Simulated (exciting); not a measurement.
# X-ray absorption near the O K edge of TiO₂, electron and core hole interacting

Rutile (TiO₂) (space group P4₂/mnm, No. 136), with a = 4.592 Å and c = 2.957 Å. The absorbing O atom has three Ti at 1.95 to 1.98 Å as nearest neighbours. The all-electron program exciting solved the Bethe–Salpeter equation for the O K edge on PBE bands, with 33 empty bands on 3 × 3 × 5 k-points and a Lorentzian half width of 0.45 eV. The legend names which part of the interaction between the excited electron and the core hole is kept.

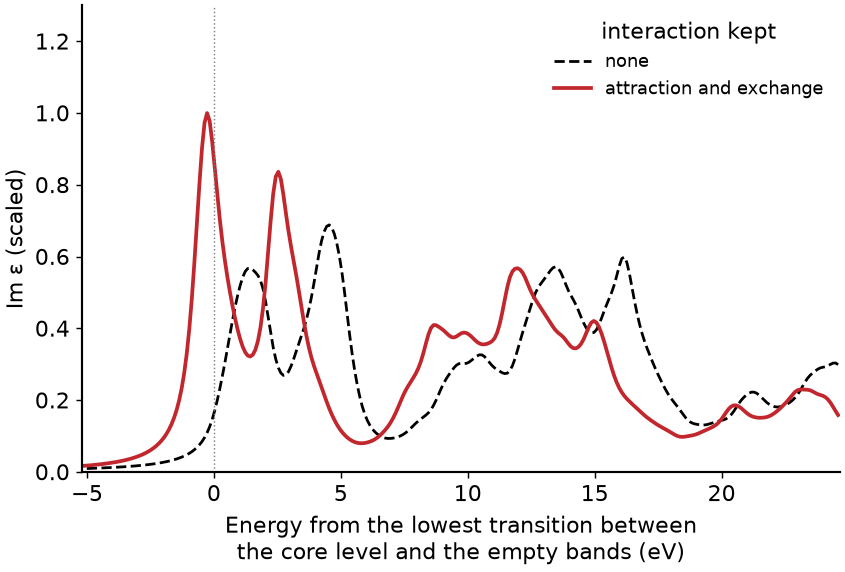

In the range drawn the curve without any interaction is highest at 4.5 eV, the one with the full interaction at −0.3 eV. Of the absorption drawn, the part below 3 eV rises from 17 to 33 %: the attraction between the electron and the hole moves weight down. The first bright line lies 0.6 eV below the plot's zero: there the electron is bound to the core hole, though the broadening merges the line with its neighbours. On 45 k-points such energies aren't converged. Leaving out the exchange part of the interaction changes the curve by at most 8 % of its height. Small wiggles at higher energy come partly from the coarse mesh. Absolute edge energies aren't given, since Kohn–Sham levels miss them by far.

Values given without a source come from calculations.

Measured cost of this study's runs, whether or not they are used above (exciting, PBE, LAPW, TiO2, 6 atoms), on shared hosts:

| run | k-mesh | empty bands | hardware | runs | wall time |
| --- | --- | --- | --- | --- | --- |
| SCF | 4×4×5 | – | 4 MPI ranks of Arm Neoverse V2 | 2 | 72 to 80 s each |
| core-level BSE | 3×3×5 | 33 | 4 MPI ranks of Arm Neoverse V2 | 1 | 10 min |
| independent-particle core spectrum, from stored matrix elements | 3×3×5 | 33 | 4 threads of Arm Neoverse V2 | 1 | 1.5 s |
| core-level BSE without exchange, from stored matrix elements | 3×3×5 | 33 | 4 threads of Arm Neoverse V2 | 1 | 12 s |

Each time is that of one step. Some steps read the files of earlier runs, which need not all be listed here.
